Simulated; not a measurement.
Single-point calculation of C₂H₈Si₂

The run: single-point calculation of C₂H₈Si₂ (cyclo-(H2SiCH2)2). Method and program: RKS PBE0-D4/def2-SVP.

The geometry comes from this level: PBE-D4/def2-SVP.

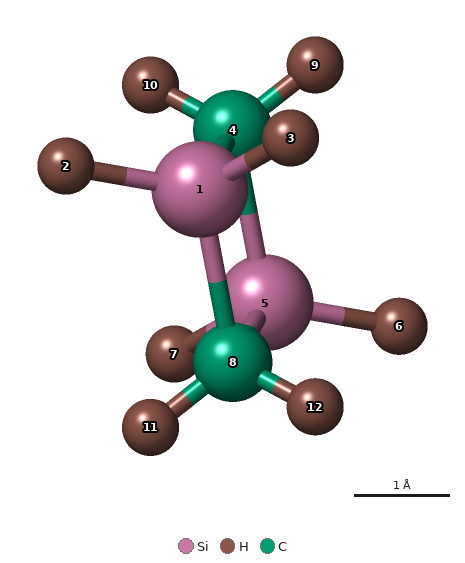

**Figure 1.** The structure (ball-and-stick view, seen at an oblique angle; atoms are numbered from 1 in the order of the input).

Results in brief

| quantity | value |
| --- | --- |
| outcome | converged |
| total energy | −17944.0447 eV |
| mean-field energy | −17943.8078 eV |
| dispersion energy | −0.2369 eV |
| SCF solution under orbital rotations | stable |
| HOMO | −7.66 eV |
| LUMO | 0.37 eV |
| hardware | 4 threads of Intel Xeon @ 2.50GHz, 180 GiB of memory available, shared host |
| wall time | 2.4 s (CPU time 8.1 s) |
| peak memory | 0.23 GiB |

The input
```yaml
crystal:
  periodic: [false, false, false]
  atoms:
    - {symbol: Si, position_ang: [0.710422, -0.534089, 0.992291]}
    - {symbol: H, position_ang: [1.950131, 0.065617, 1.604592]}
    - {symbol: H, position_ang: [0.408717, -1.836430, 1.688259]}
    - {symbol: C, position_ang: [0.779210, -0.673245, -0.920238]}
    - {symbol: Si, position_ang: [-0.709497, 0.535231, -0.992341]}
    - {symbol: H, position_ang: [-1.949565, -0.060477, -1.607847]}
    - {symbol: H, position_ang: [-0.403671, 1.838195, -1.685297]}
    - {symbol: C, position_ang: [-0.780380, 0.671807, 0.920299]}
    - {symbol: H, position_ang: [0.579877, -1.686418, -1.323550]}
    - {symbol: H, position_ang: [1.712473, -0.296589, -1.384990]}
    - {symbol: H, position_ang: [-0.584407, 1.684711, 1.325865]}
    - {symbol: H, position_ang: [-1.713310, 0.291698, 1.382957]}
basis:
  gaussian: {orbitals: def2-SVP, initial_orbitals: start.molden}
hamiltonian: {xc: pbe0, dispersion: d4}
output: {orbitals: {seedname: orbitals}}
```

Launched with:
```bash
dft run in.yaml --threads 4 --pin off --events-out ev --progress --plain --max-ram 3916MiB
```

What the program printed
```
Functional definition: PBE0
  name "PBE0"
  cite "Adamo & Barone, J. Chem. Phys. 110, 6158 (1999) doi:10.1063/1.478522"
  cite "Perdew, Burke & Ernzerhof, Phys. Rev. Lett. 77, 3865 (1996) doi:10.1103/PhysRevLett.77.3865"
  parent pbe
  parameter a = 0.25
  parameter kappa = 0.804
  parameter beta = 0.06672455060314922
  exchange = (1 - a)*pbe_x(kappa = kappa, mu = beta*pi^2/3) + a*exact_x
  correlation = pbe_c(beta = beta)
1172 factors; their error is unknown
mean field evaluation 1: about -17943.6485 eV, gradient 5.9e0 eV
mean field evaluation 2: about -17943.7161 eV, gradient 6.4e-2 eV
mean field evaluation 4: about -17943.8078 eV, gradient 7.6e-5 eV
mean field evaluation 8: about -17943.6392 eV, gradient 4.9e0 eV
mean field evaluation 16: about -17943.8078 eV, gradient 6.2e-4 eV
mean field -17943.80777976 eV, -659.4227731563 hartree, gradient 8.2e-5 eV, S^2 0.000000; 1 other end points of the search recorded, 0 dependent functions left out
reference -17943.80781008 eV, -659.4227742706 hartree; 24, 24 occupied and 80, 80 virtual orbitals, 1172 factors
Total energy: -17944.04474823 eV, -659.4314815870 hartree
```

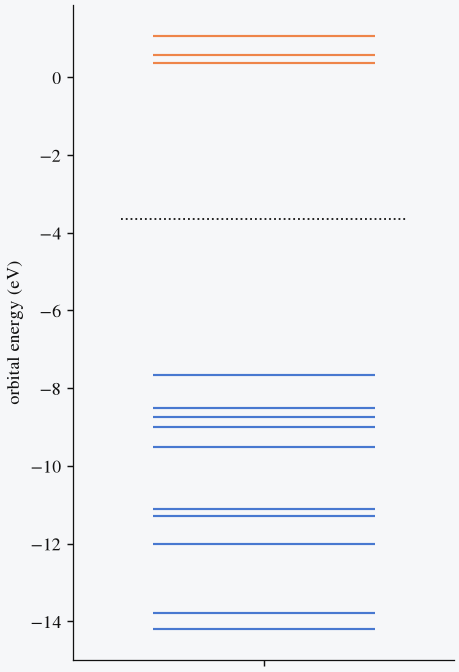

**Figure 2.** Orbital energies near the frontier; the dotted line parts filled from empty levels, and levels within 0.02 eV of each other stand side by side. Highest filled −7.66 eV, lowest empty 0.37 eV, 8.03 eV apart.
